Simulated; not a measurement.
# Sb2Se3 (Antimonselite): band gap by G0W0 on PBE, part 2 of 3

How far does one-shot GW move the PBE gap of Sb2Se3 (Antimonselite)?

PBE, then G0W0 on it, plane waves, PAW. Known limits of the many-body steps: finite bands, screening cutoff and k mesh; no spin-orbit coupling in G0W0; screening cutoff under 40 eV in some runs.

So far. Step 2 (Bands along the symmetry lines): Over mesh and path the gap is 0.975 eV, direct, at k = (0.000, 0.000, 0.250). On the 2×6×2 mesh alone the same run gives 1.024 eV, so that mesh misses an edge of PBE: 1.024 − 0.975 = +0.049 eV.

## (3) G0W0 on the 2×4×2 mesh

G0W0 replaces the xc potential by a self-energy built once from the orbitals of the start. Levels are corrected in the window of bands that the input names, at points of the mesh.

This step: G0W0 on PBE, plane waves, PAW.

Input file input.yaml:

```yaml
crystal:
  lattice:
    - [11.77, 0.0, 0.0]
    - [0.0, 3.962, 0.0]
    - [0.0, 0.0, 11.62]
  atoms:
    - { symbol: Sb, position: [0.0305, 0.25, 0.328] }
    - { symbol: Sb, position: [0.9695, 0.75, 0.672] }
    - { symbol: Sb, position: [0.4695, 0.75, 0.828] }
    - { symbol: Sb, position: [0.5305, 0.25, 0.172] }
    - { symbol: Sb, position: [0.1478, 0.75, 0.0397] }
    - { symbol: Sb, position: [0.8522, 0.25, 0.9603] }
    - { symbol: Sb, position: [0.3522, 0.25, 0.5397] }
    - { symbol: Sb, position: [0.6478, 0.75, 0.4603] }
    - { symbol: Se, position: [0.0534, 0.25, 0.8732] }
    - { symbol: Se, position: [0.9466, 0.75, 0.1268] }
    - { symbol: Se, position: [0.4466, 0.75, 0.3732] }
    - { symbol: Se, position: [0.5534, 0.25, 0.6268] }
    - { symbol: Se, position: [0.1302, 0.75, 0.4434] }
    - { symbol: Se, position: [0.8698, 0.25, 0.5566] }
    - { symbol: Se, position: [0.3698, 0.25, 0.9434] }
    - { symbol: Se, position: [0.6302, 0.75, 0.0566] }
    - { symbol: Se, position: [0.2132, 0.25, 0.1935] }
    - { symbol: Se, position: [0.7868, 0.75, 0.8065] }
    - { symbol: Se, position: [0.2868, 0.75, 0.6935] }
    - { symbol: Se, position: [0.7132, 0.25, 0.3065] }
kpoints:
  mp_grid: { grid: [2, 4, 2] }
hamiltonian:
  xc: pbe
scf:
  occupations: { method: fixed }
gw:
  n_empty_bands: 1419
  ecut_chi: 110.0
  qp_bands: [v2, c2]
  qp_kpoints: band_edges
  screening: { model: contour_deformation }
```

Command:

```sh
$ dft run input.yaml --threads 32 --pin off --max-ram 82944MiB --backend cuda --events-out ev --progress --plain --runs-dir out --devices 1 --max-vram 78GiB
```

Numbers of over 12 decimals in the logs are rounded to 6 here.

What it wrote:

```text
GPUs: using 1 of 1 available (devices: 1).
[...]
GPU FFT provider: cuFFT
GPU libraries: cuBLAS 13.8.1, cuFFT 12.4.0, cuSOLVER 12.3.2
[...]
Crystal: 20 atoms, lattice volume = 541.872 Å³
Basis set: ecut = 420 eV, 10641 PW (Γ)
Bands: 188, of which v1, the nominal top of the filled ones, is band 156 counted from 1 (155 counted from 0)
Symmetry: 8 space group operations
[...]
k-points: 12 of 16
[...]
GPU buffer pool allocated for 172800 grid points (all kernels)
[...]
SCF iter   1: F=—  HF=-117509.741574 eV  |F-HF|=—  |Δ(HF+E_count)|=         —  Δρ=1.47e-3  dr2=1.99e-2  ethr=1.77e-3  ⟨swp⟩=5.0  Hψ=6954  notcnv=0  defer=340
[...]
SCF iter   8: F=-117509.738122 eV  HF=-117509.738122 eV  |F-HF|=2.58e-8  |Δ(HF+E_count)|=   4.66e-7  Δρ=2.35e-6  dr2=7.01e-8  ethr=3.21e-11  ⟨swp⟩=11.6  Hψ=11409  notcnv=0
SCF 1 converged in 8 iterations: F = -117509.738122 eV  dr2 = 7.01e-8
[...]
NSCF: frozen V_eff on 12 k-points
the band table was solved once the SCF had ended and its energy, with any forces and stress, was formed, with the checks that follow a solve (7787 applications of the Hamiltonian). They found nothing against the state; the energy, forces and stress were not computed again (output.eigenvalues in the input reference)
[...]
G₀W₀ screening: q 1/12
[... further progress lines ...]
SCF converged after 8 iterations
Free energy (F): -117509.738122 eV
[...]
Internal energy: -117509.738122 eV  (E = F + TS)
E sigma→0 (E₀):  -117509.738122 eV
Fermi energy:    8.405771 eV
[...]
--- Band table (eV; the first three rows and the last of 12) ---
[... rows of the band table ...]
--- G₀W₀: contour deformation, 7 samples at zero and on the imaginary axis and 1 off it, 16 q-points, 1419 empty bands' worth ---
  eigenvalues of the whole cell's RPA ε∞ on this k-mesh (on a slab, of 1 + 4πα/V) = 11.7164, 17.6858, 18.4524; static W/v taken at q = 0 is 0.060721
  bands read: the sum over 1575 bands ends inside a degenerate multiplet in 10 slots, whose members it reads at an even weight; the widest, k=10: bands 1573 to 1576 (counted from 1) at 3/4 each
  gw.qp_kpoints: band_edges: 11 of 12 stored k-points solved, in 1 pass; an edge of the gap read off the rows below is read off those points alone
    valence top: of the k-points left out ik 11 came nearest to being solved in a further pass, in band 156 (counted from 1, as in the quasiparticle table): it holds the edge there only if its correction is more favourable than any solved in that band by at least 0.736 eV; those differ by 0.118 eV
    conduction bottom: of the k-points left out ik 11 came nearest to being solved in a further pass, in band 157 (counted from 1, as in the quasiparticle table): it holds the edge there only if its correction is more favourable than any solved in that band by at least 0.685 eV; those differ by 0.085 eV
    ik  band        ε_KS         Σx   Σc(E_QP)       V_xc       Z   E_QP_lin       E_QP  E_QP is
     0   155      8.2755   -16.1483     0.9021   -14.9188  0.7438     7.9460     7.9481  root
     0   156      8.3431   -16.0236     0.5872   -15.1687  0.7477     8.0742     8.0754  root
     0   157      9.5311    -9.8169    -3.0865   -12.8790  0.7688     9.5068     9.5068  root
     0   158      9.6402   -10.1519    -3.4631   -13.7072  0.7651     9.7326     9.7324  root
     1   155      8.3211   -16.7214     1.1750   -15.2012  0.7405     7.9734     7.9758  root
     1   156      8.3211   -16.7214     1.1750   -15.2012  0.7405     7.9734     7.9758  root
     1   157      9.4348   -10.0071    -3.1925   -13.2115  0.7653     9.4468     9.4468  root
     1   158      9.4348   -10.0071    -3.1925   -13.2115  0.7653     9.4468     9.4468  root
     2   155      8.0784   -16.3152     1.1558   -14.8046  0.7415     7.7209     7.7236  root
     2   156      8.0977   -16.7287     1.2758   -15.0948  0.7404     7.7368     7.7396  root
     2   157      9.6984    -9.6065    -3.1767   -12.7586  0.7656     9.6738     9.6737  root
     2   158     10.0527   -10.1290    -3.4557   -13.6584  0.7633    10.1264    10.1263  root
     3   155      8.1487   -16.7022     1.2777   -15.0577  0.7397     7.7790     7.7819  root
     3   156      8.1487   -16.7022     1.2777   -15.0577  0.7397     7.7790     7.7819  root
     3   157      9.9585    -9.8313    -3.3740   -13.2514  0.7635    10.0046    10.0046  root
     3   158      9.9585    -9.8313    -3.3740   -13.2514  0.7635    10.0046    10.0046  root
     4   155      8.1071   -16.4829     1.1496   -14.9709  0.7429     7.7420     7.7448  root
     4   156      8.1071   -16.4829     1.1496   -14.9709  0.7429     7.7420     7.7448  root
     4   157     10.1720    -9.3292    -3.4552   -12.8189  0.7633    10.2065    10.2065  root
     4   158     10.1720    -9.3292    -3.4552   -12.8189  0.7633    10.2065    10.2065  root
     5   155      7.8888   -16.6446     1.4536   -14.8056  0.7356     7.4999     7.5035  root
     5   156      7.8888   -16.6446     1.4536   -14.8056  0.7356     7.4999     7.5035  root
     5   157      9.9062    -9.9117    -3.3326   -13.2873  0.7634     9.9493     9.9492  root
     5   158      9.9062    -9.9117    -3.3326   -13.2873  0.7634     9.9493     9.9492  root
     6   155      8.4058   -16.2099     0.9719   -14.9043  0.7431     8.0699     8.0720  root
     6   156      8.4058   -16.2099     0.9719   -14.9043  0.7431     8.0699     8.0720  root
     6   157      9.5840   -10.2371    -3.2670   -13.5594  0.7650     9.6393     9.6393  root
     6   158      9.5840   -10.2371    -3.2670   -13.5594  0.7650     9.6393     9.6393  root
     7   155      8.1918   -16.5957     1.4653   -14.7520  0.7342     7.8099     7.8134  root
     7   156      8.1918   -16.5957     1.4653   -14.7520  0.7342     7.8099     7.8134  root
     7   157      9.4362   -10.0443    -3.2334   -13.3067  0.7650     9.4651     9.4651  root
     7   158      9.4362   -10.0443    -3.2334   -13.3067  0.7650     9.4651     9.4651  root
     8   155      8.0913   -16.5631     1.2805   -14.9201  0.7399     7.7258     7.7287  root
     8   156      8.0913   -16.5631     1.2805   -14.9201  0.7399     7.7258     7.7287  root
     8   157      9.6449    -9.5950    -3.2961   -12.9091  0.7668     9.6628     9.6628  root
     8   158      9.6449    -9.5950    -3.2961   -12.9091  0.7668     9.6628     9.6628  root
     9   155      8.0885   -16.7167     1.2614   -15.0923  0.7397     7.7226     7.7255  root
     9   156      8.0885   -16.7167     1.2614   -15.0923  0.7397     7.7226     7.7255  root
     9   157     10.1484    -9.8354    -3.4722   -13.3677  0.7614    10.2085    10.2084  root
     9   158     10.1484    -9.8354    -3.4722   -13.3677  0.7614    10.2085    10.2084  root
    10   155      7.9497   -16.4844     1.3779   -14.7253  0.7365     7.5650     7.5686  root
    10   156      7.9497   -16.4844     1.3779   -14.7253  0.7365     7.5650     7.5686  root
    10   157     10.3136    -9.7693    -3.4959   -13.3144  0.7597    10.3629    10.3628  root
    10   158     10.3136    -9.7693    -3.4959   -13.3144  0.7597    10.3629    10.3628  root
```

Elapsed: 1.9 min, on 1 × NVIDIA GB200 (shared by 2 runs) with 32 threads of Arm Neoverse V2, shared host; peak memory 8.8 GiB; 5.3 min of CPU time.

Numbers from this step:

```yaml
bands_summed: 1575
rpa_eps_infinity_on_this_mesh_eigenvalues: 11.72, 17.69, 18.45
plane_waves_in_the_screening_matrix: 1449
q_points_in_the_mesh: 16
g0w0_gap_over_the_corrected_points: 1.371 eV
k_of_the_valence_top: 0, 0, 0
k_of_the_conduction_bottom: 0, 0, -0.5
starting_gap_on_the_mesh: 1.029 eV
z_at_the_valence_top: 0.7477
z_at_the_conduction_bottom: 0.7653
least_direct_g0w0_gap_over_the_corrected_points: 1.431 eV
```

Over 11 of 12 irreducible mesh points the G0W0 gap is 1.371 eV, from k = Γ to k = (0.000, 0.000, -0.500). The PBE gap of this run on the mesh is 1.029 eV. Other states bound it: the two that bound the G0W0 gap lie 1.092 eV apart in PBE, so state for state the correction is 1.371 − 1.092 = +0.279 eV, while gap against gap it is 1.371 − 1.029 = +0.342 eV. The start of this run differs from the step before in mesh (2×6×2 and 2×4×2).

Labels follow the order of the start: v1 is the top filled band, c1 the lowest empty one; levels that stay degenerate share a row, the window can cut a multiplet, doubted levels are not marked in this list, bands outside the window were not corrected, and the list may be a part of the corrected levels. Levels before and after the correction, in eV, zero at the valence-band top of each column:

```csv
,conduction bottom,valence top
Kohn-Sham,1.03,0.00
G0W0,1.37,0.00
```

```csv
,level,occupation,energy (eV)
Kohn-Sham,Γ v2,2,-0.130
Kohn-Sham,Γ v1,2,-0.063
Kohn-Sham,Γ c1,0,1.125
Kohn-Sham,Γ c2,0,1.234
Kohn-Sham,(0 0 -0.5) v2-v1,2,-0.085
Kohn-Sham,(0 0 -0.5) c1-c2,0,1.029
G0W0,Γ v2,2,-0.127
G0W0,Γ v1,2,0.000
G0W0,Γ c1,0,1.431
G0W0,Γ c2,0,1.657
G0W0,(0 0 -0.5) v2-v1,2,-0.100
G0W0,(0 0 -0.5) c1-c2,0,1.371
```

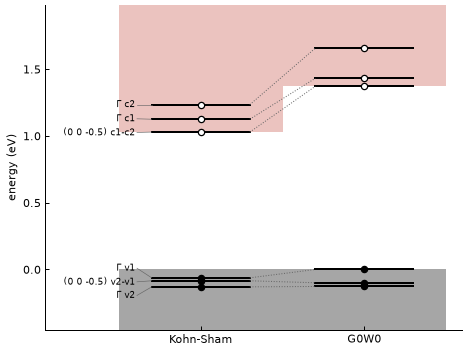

Levels before and after the correction. Shaded: valence and conduction bands. Filled marks are occupied levels, open marks empty ones.

The parts of the quasiparticle energy for the two states that bound the G0W0 gap, in eV on the run's own scale (QP = start + Σx + Σc − Vxc, with Σc at the quasiparticle energy):

```csv
edge,k,band,start,Σx,Σc,Vxc,Z,QP
valence top,Γ,156,8.343,−16.024,0.587,−15.169,0.748,8.075
conduction bottom,"(0.000, 0.000, -0.500)",157,9.435,−10.007,−3.192,−13.211,0.765,9.447
```

## (4) Spin-orbit coupling in PBE

This run has two-component orbitals with spin-orbit coupling.

This step: DFT, PBE with spin-orbit coupling, plane waves, PAW.

input.yaml, as its differences from that of step 3:

```diff
@@ -27,3 +27,15 @@
 kpoints:
-  mp_grid: { grid: [2, 4, 2] }
+  mp_grid: { grid: [2, 6, 2] }
+  band_path:
+    path:
+      - [0.0, 0.0, 0.0]
+      - [0.5, 0.0, 0.0]
+      - [0.5, 0.5, 0.0]
+      - [0.0, 0.5, 0.0]
+      - [0.0, 0.0, 0.5]
+      - [0.5, 0.0, 0.5]
+      - [0.5, 0.5, 0.5]
+      - [0.0, 0.5, 0.5]
+      - [0.0, 0.0, 0.25]
+    npoints: 1
 hamiltonian:
@@ -31,8 +43,10 @@
 scf:
-  occupations: { method: fixed }
-gw:
-  n_empty_bands: 1419
-  ecut_chi: 110.0
-  qp_bands: [v2, c2]
-  qp_kpoints: band_edges
-  screening: { model: contour_deformation }
+  occupations: { method: fermi_dirac, width: 0.02 }
+  n_extra_bands: 20
+magnetization:
+  noncollinear: true
+  spin_orbit: true
+output:
+  eigenvalues: true
+  forces: true
+  stress: true
```

What it wrote:

```text
[...]
GPUs: using 1 of 1 available (devices: 1).
[...]
non-collinear run that drives no moment, with spin-orbit: no starting moment large enough to seed its density (crystal.atoms[].spin), no starting occupations that ask for one, no magnetisation constraint and no magnetic field, so the semilocal B_xc is pinned to zero
[...]
GPU FFT provider: cuFFT
GPU libraries: cuBLAS 13.8.1, cuFFT 12.4.0, cuSOLVER 12.3.2
[...]
Crystal: 20 atoms, lattice volume = 541.872 Å³
Basis set: ecut = 420 eV, 10641 PW (Γ), exchange–correlation on 160×54×160 points (8 copies of the dense FFT grid, shifted against one another)
Bands: 332, of which v1, the nominal top of the filled ones, is band 312 counted from 1 (311 counted from 0)
Symmetry: 8 space group operations + 8 with time reversal
[...]
k-points: 16 of 24
Projection manifold: j_resolved (fully-relativistic pseudo-atomic orbitals)
[...]
GPU buffer pool allocated for 172800 grid points (all kernels)
[...]
SCF iter   1: F=—  HF=-117531.836639 eV  |F-HF|=—  |Δ(HF+E_count)|=         —  Δρ=2.62e-2  dr2=4.07e0  dr2_m=0.00e0 (ungated)  ethr=3.10e-3  |M|=0.00e0 ∫|m|=0.00e0 μB  |m|>n=0.0e0 m-floor=0.0e0 τ_xc=0.0e0  β_m=0.30  ⟨swp⟩=6.3  Hψ=11964  notcnv=0  defer=2
[...]
spin=Noncollinear: Resta preconditioning applied to the charge; magnetization (m_x, m_y, m_z) channels mix plain (no charge-response kernel on spin).
[...]
site 5: m = (+0.0000, +0.0000, +0.0000) μB, |m| = 0.0000 μB  (R = 1.06 Å)
  site 6: m = (+0.0000, +0.0000, +0.0000) μB, |m| = 0.0000 μB  (R = 1.06 Å)
  site 7: m = (+0.0000, +0.0000, +0.0000) μB, |m| = 0.0000 μB  (R = 1.06 Å)
[...]
site 16: m = (+0.0000, +0.0000, +0.0000) μB, |m| = 0.0000 μB  (R = 1.10 Å)
  site 17: m = (+0.0000, +0.0000, +0.0000) μB, |m| = 0.0000 μB  (R = 1.10 Å)
  site 18: m = (+0.0000, +0.0000, +0.0000) μB, |m| = 0.0000 μB  (R = 1.10 Å)
  site 19: m = (+0.0000, +0.0000, +0.0000) μB, |m| = 0.0000 μB  (R = 1.10 Å)
Free energy (F): -117530.824886 eV
[...]
Internal energy: -117530.824886 eV  (E = F + TS)
E sigma→0 (E₀):  -117530.824886 eV
Fermi energy:    8.898916 eV
[...]
--- Forces (eV/Å), atoms counted from 1 ---
  atom   1  Sb    -0.40451453     0.00000000    -0.14471448
  atom   2  Sb     0.40451453     0.00000000     0.14471448
  atom   3  Sb     0.40451453     0.00000000    -0.14471448
  atom   4  Sb    -0.40451453     0.00000000     0.14471448
  atom   5  Sb     0.18902879     0.00000000    -0.33259394
  atom   6  Sb    -0.18902879     0.00000000     0.33259394
  atom   7  Sb    -0.18902879     0.00000000    -0.33259394
  atom   8  Sb     0.18902879     0.00000000     0.33259394
[...]
atom  17  Se     0.29970141     0.00000000     0.12922388
  atom  18  Se    -0.29970141     0.00000000    -0.12922388
  atom  19  Se    -0.29970141     0.00000000     0.12922388
  atom  20  Se     0.29970141     0.00000000    -0.12922388
  max |Σ_I F_I| component: 5.55e-17 eV/Å
--- Stress (GPa, compression-positive) ---
        3.686034       0.000000       0.000000
        0.000000       3.408100       0.000000
        0.000000       0.000000       3.048768
  P = ⅓ Tr σ = 3.3810 GPa (33.810 kbar)
--- Band table (eV; the first three rows and the last of 16) ---
[... rows of the band table ...]
[key lines of the parts left out:]
SCF converged after 11 iterations
Magnetization: |M| = 0.0000 μB,  M = (+0.0000, +0.0000, +0.0000) μB
```

Elapsed: 5.1 s, on 1 × NVIDIA GB200 (shared by 2 runs) with 32 threads; peak memory 3 GiB; 44 s of CPU time.

This step gave:

* pressure: 3.381 GPa
* gap: 0.8802 eV
* valence top at: k = (0.000, 0.000, 0.250)
* conduction bottom at: k = (0.000, 0.000, 0.250)
* least direct gap: 0.8802 eV

Over mesh and listed points the gap is 0.880 eV, direct, at k = (0.000, 0.000, 0.250). On the 2×6×2 mesh alone the same run gives 0.967 eV, so that mesh misses an edge of PBE+SOC: 0.967 − 0.880 = +0.087 eV. PBE+SOC against PBE: 0.880 − 0.975 = −0.095 eV, with the same mesh, set of files (read in its fully relativistic form for the spin-orbit run) and cutoff, and both edges at the same k points. The spin-orbit run sees mesh and listed points alone, so its gap is an upper bound: the coupling can move an edge off these points, and the change over the zone, its sign included where it is small, is not known.

(Continued in part 3 of 3.)

[Paths, hosts, dates, memory and timing lines, banners, echoed tables and standing remarks are left out of the program output.]

[Logs are printed without paths, hosts, clocks, repeated set-up lines and the standing remarks that a program may print on its own settings, such as how far it seeks lower states.]

[Runs of the session that timed out or met a known fault of the program may be left out.]

[Cells called generated may have been cut or substituted from an entry of the Crystallography Open Database or the Materials Project.]

[Hosts, paths, dates, database ids (printed as entryN), source tags and the programs' standing remarks are cut or masked in the printed files.]

[Where an RPA ε∞ is given, it is that of the G0W0 mesh and is not shown converged in it. Names of k-points follow the symmetry that the program found, which can be lower than the space group named. Band edges on a path are those of the sampled points; other points can move an edge, and change direct to indirect where valleys lie close.]

[Hybrid gaps are those of their k-mesh and are not shown converged in it.]
